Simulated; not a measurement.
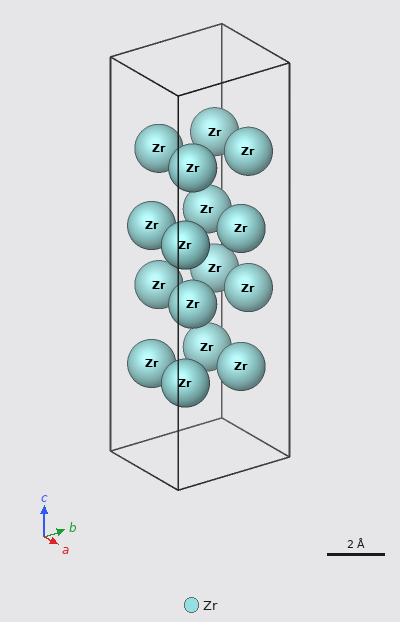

*The structure as given in the input (spheres-only view of the 2 × 2 repeat of the cell, with the vacuum cut short, seen slightly off an axis). An atom can appear more than once, as a periodic image.*

## Run report: Zr, single-point calculation

- system: Zr (slab, 4 atoms in the cell)
- method: DFT, PBEsol, plane waves, PAW, Ueff = 5 eV on Zr d, no spin polarisation

The structure derives from an entry of the Crystallography Open Database.

### Input file
```yaml
crystal:
  lattice:
    - [3.2188796041, 0.0, 0.0]
    - [-1.6094398021, 2.7876315089, 0.0]
    - [0.0, 0.0, 35.4038262222]
  atoms:
    - { symbol: Zr, position: [0.6666666667, 0.3333333333, 0.5594011988] }
    - { symbol: Zr, position: [0.3333333333, 0.6666666667, 0.6285123741] }
    - { symbol: Zr, position: [0.6666666667, 0.3333333333, 0.7021521254] }
    - { symbol: Zr, position: [0.3333333333, 0.6666666667, 0.7695270051] }
basis:
  ecutwfc: 420
kpoints:
  mp_grid: { grid: [12, 12, 1] }
hamiltonian:
  xc: pbesol
  hubbard: { sites: [{ species: Zr, l: d, u_eff: 5.0 }], double_counting: amf }
scf:
  occupations: { method: fermi_dirac, width: 0.2 }
  mixing: { algorithm: broyden, beta: 0.7, ndim: 16 }
output:
  forces: true
  eigenvalues: true
  stress: true
efield:
  axis: 3
  dipole_correction: true
  ramp_width: 0.04
```

Launched with:
```bash
dft run input.yaml --threads 4 --pin off --max-ram 10240MiB --backend cpu --events-out ev --progress --plain --runs-dir out
```

### What the program printed
```
Zr: projections on atomic orbitals take those of the free atom [Ar 3d10] 4s2 4p6 4d2 5s2, of charge +0.00 (hamiltonian.pseudopotentials.projection_atoms); the dataset's partial waves leave at most 4.4e-6 of an orbital's norm unspanned inside its sphere
band count auto-derived: 32 (N_el = 48.0; filled up to band 24; 29 by the electrons, moments and atoms)
Engine: dft, x86_64-unknown-linux-gnu
Pseudopotentials: kind: paw
Pseudopotential: Zr, paw, valence charge 12, recommended cutoff 420 eV (normal), Zr.paw
Functional definition: PBEsol
  exchange = pbesol_x
  correlation = pbesol_c
Crystal: 4 atoms, lattice volume = 317.680 Å³
Basis set: ecut = 420 eV, 6299 PW (Γ), exchange–correlation on 48×48×480 points (8 copies of the dense FFT grid, shifted against one another)
Bands: 32, of which v1, the nominal top of the filled ones, is band 24 counted from 1 (23 counted from 0)
Symmetry: 6 space group operations
Space group: P3m1 (ITA 156), of the structure as read, at distance tolerance 6.8e-5 Å
k-points: 19 of 144 (time reversal used)
Non-local potential: Zr, projectors of the file, l = 0: 3, l = 1: 2, l = 2: 2, l = 3: 2
PAW form: soft (Blöchl's): semilocal exchange-correlation on the pseudo side does not see the compensation charge
PAW frozen core: Zr, regenerated for the run's functional, and the local potential with it (the file was generated under x = pbe(κ = 0.804, μ = 0.2195149727645171), c = pbe(β = 0.06672455060314922))
PAW one-centre angular grid: Zr, 590 points (default); XC on 64 Gauss nodes
Initial density: superposition of atomic densities (neutral atoms: chi_scale 0, normalization atom)
Initial wavefunctions: pseudopotential atomic-orbital guess
Functional: x = pbesol(κ = 0.804, μ = 0.12345679012345678), c = pbesol(β = 0.046)
SCF iter   1: F=—  HF=-16516.035855 eV  |F-HF|=—  |Δ(HF+E_count)|=         —  Δρ=2.86e-2  dr2=4.85e1  ethr=3.10e-3  p=0.000 e·Å  D=4.32e-8 V/Å  ΔV_dip=-0.00 eV  dr2_dipole=7.19e-2  V_vac-E_F(+/−)=7.62/7.62 eV  ⟨swp⟩=8.5  Hψ=3043  notcnv=0
efield: sawtooth ramp at fractional position 0.1445 (placed from the atoms, in the widest stretch of the axis that holds none; the zero of the levels goes with the place), width 0.0400; the density the first Hamiltonian is built on has a dipole p = 0.000 e·Å; the dipole correction subtracts the counter field D = 4.32e-8 V/Å, which shifts the + side's vacuum level by -0.00 eV against the − side's; the planar-averaged density in the ramp window peaks in size at 2.3e-7 e/Å³
preconditioner: auto → LDOS  [metal: Δε(μ)=0.077 eV  Ē_g=3.401 eV  σ=0.200 eV  W_gap=0.10  n_scr=22 (ndim 16)  ℏωp=8.3 eV  f_vac=0.643  D(μ)=4.81/eV (n_scr^D=18)  β=0.7 kept]
SCF iter   2: F=—  HF=-16513.342247 eV  |F-HF|=—  |Δ(HF+E_count)|=    2.69e0  Δρ=1.17e-2  dr2=1.48e0  ethr=3.10e-3  p=-0.001 e·Å  D=-8.39e-4 V/Å  ΔV_dip=0.03 eV  dr2_dipole=2.84e-6  V_vac-E_F(+/−)=4.38/4.35 eV  ⟨swp⟩=5.8  Hψ=4362  notcnv=0  κ⁻¹=1.0e0(r=1)
automatic band count: the SCF goes on with 40 bands, as 32 were too few: the levels above may hold too much charge
SCF iter   3: F=—  HF=-16513.155093 eV  |F-HF|=—  |Δ(HF+E_count)|=   1.87e-1  Δρ=7.39e-3  dr2=5.05e-1  ethr=3.07e-3  p=-0.000 e·Å  D=-8.59e-6 V/Å  ΔV_dip=0.00 eV  dr2_dipole=2.57e-5  V_vac-E_F(+/−)=4.11/4.11 eV  ⟨swp⟩=2.0  Hψ=996  notcnv=0  κ⁻¹=1.1e-2(r=2)
SCF iter   4: F=—  HF=-16513.080279 eV  |F-HF|=—  |Δ(HF+E_count)|=   7.48e-2  Δρ=3.22e-3  dr2=3.81e-2  ethr=1.05e-3  p=0.001 e·Å  D=5.13e-4 V/Å  ΔV_dip=-0.02 eV  dr2_dipole=1.31e-5  V_vac-E_F(+/−)=3.90/3.92 eV  ⟨swp⟩=2.0  Hψ=1173  notcnv=0  κ⁻¹=7.9e-4(r=3)
SCF iter   5: F=—  HF=-16513.089319 eV  |F-HF|=—  |Δ(HF+E_count)|=   9.04e-3  Δρ=1.79e-3  dr2=9.71e-3  ethr=7.93e-5  p=0.000 e·Å  D=1.09e-4 V/Å  ΔV_dip=-0.00 eV  dr2_dipole=1.46e-6  V_vac-E_F(+/−)=3.94/3.94 eV  ⟨swp⟩=2.4  Hψ=1213  notcnv=0  κ⁻¹=6.5e-5(r=4)
SCF iter   6: F=—  HF=-16513.097598 eV  |F-HF|=—  |Δ(HF+E_count)|=   8.28e-3  Δρ=1.08e-3  dr2=3.53e-3  ethr=2.02e-5  p=-0.000 e·Å  D=-1.87e-4 V/Å  ΔV_dip=0.01 eV  dr2_dipole=4.76e-7  V_vac-E_F(+/−)=4.01/4.00 eV  ⟨swp⟩=2.6  Hψ=1167  notcnv=0  κ⁻¹=8.5e-6(r=5)
SCF iter   7: F=—  HF=-16513.100520 eV  |F-HF|=—  |Δ(HF+E_count)|=   2.92e-3  Δρ=5.82e-4  dr2=1.24e-3  ethr=7.36e-6  p=-0.001 e·Å  D=-3.12e-4 V/Å  ΔV_dip=0.01 eV  dr2_dipole=2.00e-6  V_vac-E_F(+/−)=4.03/4.02 eV  ⟨swp⟩=2.0  Hψ=987  notcnv=0  κ⁻¹=3.6e-6(r=6)
SCF iter   8: F=—  HF=-16513.100977 eV  |F-HF|=—  |Δ(HF+E_count)|=   4.57e-4  Δρ=2.98e-4  dr2=4.20e-4  ethr=2.58e-6  p=-0.000 e·Å  D=-2.68e-4 V/Å  ΔV_dip=0.01 eV  dr2_dipole=9.95e-7  V_vac-E_F(+/−)=4.03/4.03 eV  ⟨swp⟩=2.5  Hψ=1023  notcnv=0  κ⁻¹=2.0e-6(r=7)
SCF iter   9: F=—  HF=-16513.101142 eV  |F-HF|=—  |Δ(HF+E_count)|=   1.65e-4  Δρ=1.34e-4  dr2=1.49e-4  ethr=8.75e-7  p=-0.000 e·Å  D=-1.80e-4 V/Å  ΔV_dip=0.01 eV  dr2_dipole=1.65e-9  V_vac-E_F(+/−)=4.02/4.01 eV  ⟨swp⟩=2.1  Hψ=1021  notcnv=0  κ⁻¹=4.2e-7(r=8)
SCF iter  10: F=—  HF=-16513.101161 eV  |F-HF|=—  |Δ(HF+E_count)|=   1.83e-5  Δρ=7.36e-5  dr2=5.50e-5  ethr=3.11e-7  p=-0.000 e·Å  D=-1.71e-4 V/Å  ΔV_dip=0.01 eV  dr2_dipole=1.62e-7  V_vac-E_F(+/−)=4.02/4.01 eV  ⟨swp⟩=2.0  Hψ=932  notcnv=0  κ⁻¹=1.8e-7(r=9)
SCF iter  11: F=—  HF=-16513.101065 eV  |F-HF|=—  |Δ(HF+E_count)|=   9.56e-5  Δρ=3.31e-5  dr2=1.24e-5  ethr=1.15e-7  p=-0.000 e·Å  D=-1.78e-4 V/Å  ΔV_dip=0.01 eV  dr2_dipole=2.10e-7  V_vac-E_F(+/−)=4.01/4.01 eV  ⟨swp⟩=2.8  Hψ=1288  notcnv=0  κ⁻¹=3.9e-8(r=10)
SCF iter  12: F=—  HF=-16513.101067 eV  |F-HF|=—  |Δ(HF+E_count)|=   2.36e-6  Δρ=1.33e-5  dr2=6.86e-7  ethr=2.58e-8  p=-0.000 e·Å  D=-1.90e-4 V/Å  ΔV_dip=0.01 eV  dr2_dipole=4.75e-8  V_vac-E_F(+/−)=4.01/4.00 eV  ⟨swp⟩=2.5  Hψ=1066  notcnv=0  κ⁻¹=4.9e-9(r=11)
SCF iter  13: F=—  HF=-16513.101068 eV  |F-HF|=—  |Δ(HF+E_count)|=   5.65e-7  Δρ=5.85e-6  dr2=1.17e-7  ethr=1.43e-9  p=-0.000 e·Å  D=-1.94e-4 V/Å  ΔV_dip=0.01 eV  dr2_dipole=8.55e-9  V_vac-E_F(+/−)=4.01/4.00 eV  ⟨swp⟩=2.3  Hψ=1016  notcnv=0  κ⁻¹=2.0e-9(r=12)
iter 14 met the thresholds in force, and the SCF goes on: an eigenvalue changes by 10.88 meV, over its tolerance of 10.00 meV (output.eigenvalues, Limitations)
SCF iter  14: F=-16513.101068 eV  HF=-16513.101068 eV  |F-HF|=3.25e-8  |Δ(HF+E_count)|=   4.29e-7  Δρ=2.74e-6  dr2=3.26e-8  ethr=2.08e-10  p=-0.000 e·Å  D=-1.94e-4 V/Å  ΔV_dip=0.01 eV  dr2_dipole=4.67e-10  V_vac-E_F(+/−)=4.01/4.00 eV  ⟨swp⟩=8.9  Hψ=3017  notcnv=0  κ⁻¹=1.3e-10(r=13)
SCF iter  15: F=-16513.101068 eV  HF=-16513.101068 eV  |F-HF|=2.14e-8  |Δ(HF+E_count)|=   2.52e-8  Δρ=1.12e-6  dr2=7.99e-9  ethr=6.80e-11  p=-0.000 e·Å  D=-1.91e-4 V/Å  ΔV_dip=0.01 eV  dr2_dipole=2.04e-10  V_vac-E_F(+/−)=4.01/4.00 eV  ⟨swp⟩=2.9  Hψ=2304  notcnv=0
SCF 1 converged in 15 iterations: F = -16513.101068 eV  dr2 = 7.99e-9
  greatest PAW one-centre occupation: 0.997 electrons in one spin orbital (limit 2), on the Zr atom at site 3 (counted from 0), in its partial waves of l = 0
```

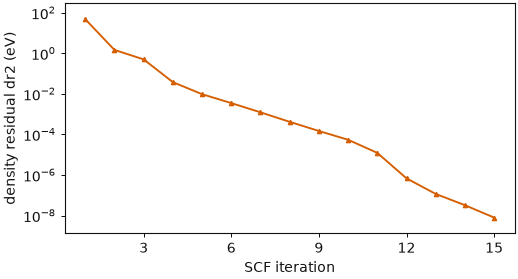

*Convergence of the self-consistent field: density residual dr2 against the SCF iteration.*

The residual falls at every step.

```
SCF converged after 15 iterations
Stability not checked: this state was not tested for a lower state beside it, because the mixer in use, unlike msr1, does not test its closes by its own steps (another_mixer; see scf.mixing.algorithm and scf.lower_state_search)
an eigenvalue changed by more than its tolerance at an iteration that met the thresholds in force, so the SCF went on 1 time: the last check found none over its tolerance
Free energy (F): -16513.101068 eV
Harris-Foulkes:  -16513.101068 eV  (|F-HF|=2.14e-8)
Internal energy: -16512.396788 eV  (E = F + TS)
E sigma→0 (E₀):  -16512.748928 eV
Entropy (-TS):   -0.704280 eV (-176.070 meV/atom)
Fermi energy:    1.282584 eV
Dipole field:    D = -0.000207 V/Å  (p = -0.000363 e·Å, saw-weighted, corrected)
Work function:   Φ+ = 4.0096 eV   Φ− = 4.0023 eV
Levels:          The Fermi level and band energies are counted from a zero that moves with the ramp; work functions are not
--- Per-component energies (eV) ---
  E_band       = -990.741078
  E_kinetic    = 1329.988694
  E_local      = -74294.798178  (includes V_loc(G=0)·N_el)
  E_nonlocal   = 331.014039
  E_hartree    = 36364.674756
  E_xc         = -638.811169
  E_vxc        = -757.381958  (∫ρ·V_xc dr)
  E_hubbard    = -0.480171  (on-site DFT+U / exact-exchange correction)
  E_vhub       = -0.960368  (the Hubbard potential's part of the band-sum identity)
  E_paw        = -11601.500047  (= ΣΔE_a)
  E_vpaw       = -327.967952  (= ΣTr[D̂ρ^β])
  E_aug_tail   = 0.000094  (compensation charges beyond the density's cutoff)
  E_efield     = 0.000000  (sawtooth field / dipole correction)
  E_vefield    = 0.000152  (∫n·V_field dr)
  E_ewald      = 31996.852313
  E_core_change = 0.662882  (= ΣΔE_core)
  E_smearing   = -0.704280  (= −TS)
  E_closure    = 0.000000  (closes the sum)
  Σ components = -16513.101068   (vs F -16513.101068, Δ=0.00e0)
DFT+U double counting: amf (around mean field; hamiltonian.hubbard.double_counting)
--- Forces (eV/Å), atoms counted from 1 ---
  atom   1  Zr    -0.00000000    -0.00000000    -0.04684750
  atom   2  Zr     0.00000000     0.00000000    -0.02020826
  atom   3  Zr    -0.00000000    -0.00000000    -0.21758481
  atom   4  Zr     0.00000000     0.00000000     0.28466827
  max |Σ_I F_I| component: 2.77e-5 eV/Å
--- Stress (GPa, compression-positive) ---
       -0.912791       0.000000      -0.000000
        0.000000      -0.912791       0.000000
       -0.000000       0.000000       0.488459
  P = ⅓ Tr σ = -0.4457 GPa (-4.457 kbar)
--- Band table (eV; the first three rows and the last of 19) ---
  k-point 0: bands = ["-47.5166", "-47.4839", "-47.1375", "-47.0626", "-26.0008", "-25.9022", "-25.2794", "-25.1119", "-25.1119", "-25.0912", "-25.0912", "-24.8820", "-24.8216", "-24.8216", "-24.7521", "-24.7521", "-3.9519", "-3.0312", "-2.0238", "-1.7603", "1.1390", "1.5102", "1.8356", "1.8356", "1.9103", "1.9103", "2.0590", "2.0961", "2.0961", "2.2698", "2.5033", "2.5033", "2.8497", "4.1492", "4.1492", "4.8868", "4.8868", "5.1189", "5.1294", "5.4812"]
  k-point 1: bands = ["-47.5110", "-47.4779", "-47.1311", "-47.0577", "-25.9838", "-25.8938", "-25.3035", "-25.1629", "-25.1262", "-25.1244", "-25.1041", "-24.8985", "-24.8476", "-24.8335", "-24.7957", "-24.7603", "-3.7577", "-2.8446", "-1.8371", "-1.5723", "0.9495", "1.3630", "1.6521", "1.7109", "1.9659", "1.9777", "2.0460", "2.0884", "2.1679", "2.2708", "2.5292", "2.6482", "2.7695", "3.9730", "4.0234", "4.7766", "4.8288", "5.2309", "5.2748", "5.6089"]
  k-point 2: bands = ["-47.4955", "-47.4614", "-47.1135", "-47.0448", "-25.9376", "-25.8726", "-25.3949", "-25.3072", "-25.1851", "-25.1584", "-25.1391", "-25.0051", "-24.9035", "-24.8657", "-24.8655", "-24.7830", "-3.2212", "-2.3443", "-1.3561", "-1.0888", "0.5480", "0.9294", "1.1779", "1.2337", "1.6122", "1.9950", "2.1447", "2.3122", "2.3970", "2.4728", "2.7908", "2.9571", "3.0485", "3.7469", "3.8478", "4.7120", "4.7532", "5.5519", "5.6598", "5.7185"]
  k-point 18: bands = ["-47.4109", "-47.3734", "-47.0260", "-46.9939", "-25.7747", "-25.7658", "-25.6868", "-25.6837", "-25.6447", "-25.6245", "-25.3217", "-25.2703", "-25.2428", "-25.1817", "-24.9911", "-24.9681", "-0.4426", "-0.2990", "-0.2967", "0.0258", "0.2099", "0.5591", "0.5866", "0.9594", "1.0621", "1.3075", "1.3513", "1.8539", "1.8660", "3.2460", "4.2460", "5.1280", "5.1513", "5.5278", "5.7536", "5.8341", "7.7681", "7.7850", "8.2593", "8.2641"]
Occupation matrices written to [file]
```

### Summary

- outcome: converged
- electrons treated: 48
- free energy: −16513.1011 eV
- Fermi energy: 1.283 eV
- gap on the k-point mesh: none (metallic)
- largest force (length of the vector): 0.285 eV/Å
- hardware: 4 threads of Intel Xeon (Sapphire Rapids), 32 GiB of memory available, shared host
- wall time: 7.1 s (CPU time 27 s)
- peak memory: 0.83 GiB

These settings are looser than, or depart from, a standard set-up, so the numbers are not reference values for this system.
